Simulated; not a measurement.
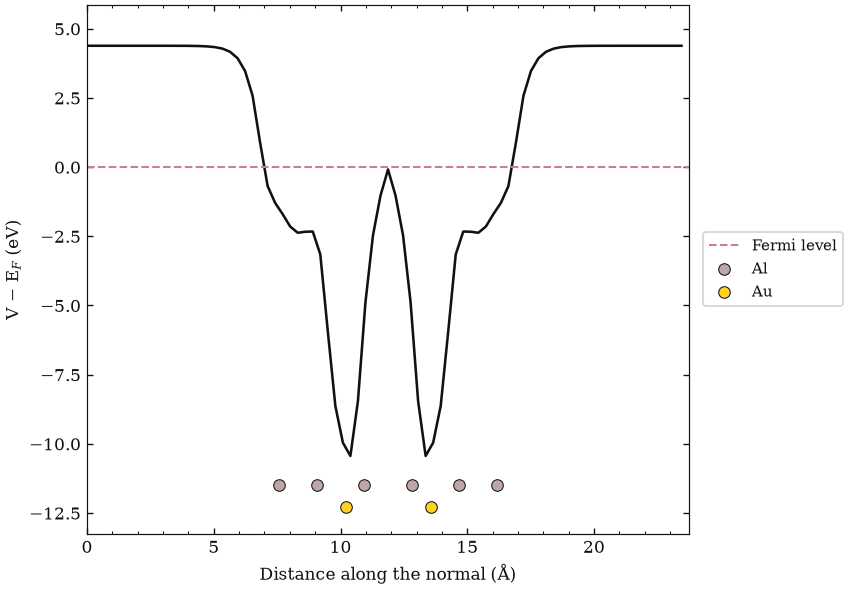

Plane-averaged electrostatic potential energy of an electron across the slab; circles at the bottom mark the heights of the atoms. System: a (111) slab cut from Al$_{2}$Au (Fm-3m), of composition Al$_{3}$Au (not the bulk's), ended by Al planes, 8 atoms in the cell. Method: DFT PBE, spin-orbit coupling, plane waves, PAW, 9×9×1 k mesh, Gaussian smearing of 0.1 eV.

The work function is 4.38 eV, the same on both faces. The two vacuum levels agree, so the slab has no net dipole along its normal. The outermost atoms are 8.6 Å apart, which leaves 15.2 Å of vacuum in a cell 23.7 Å high.

Run time: the PBE single point with spin-orbit coupling behind this (8 atoms in its input) took 8.4 min of wall time on 2 threads of Arm Neoverse V1, with a peak memory of 2.3 GiB. The host was shared, and the program was a development build.
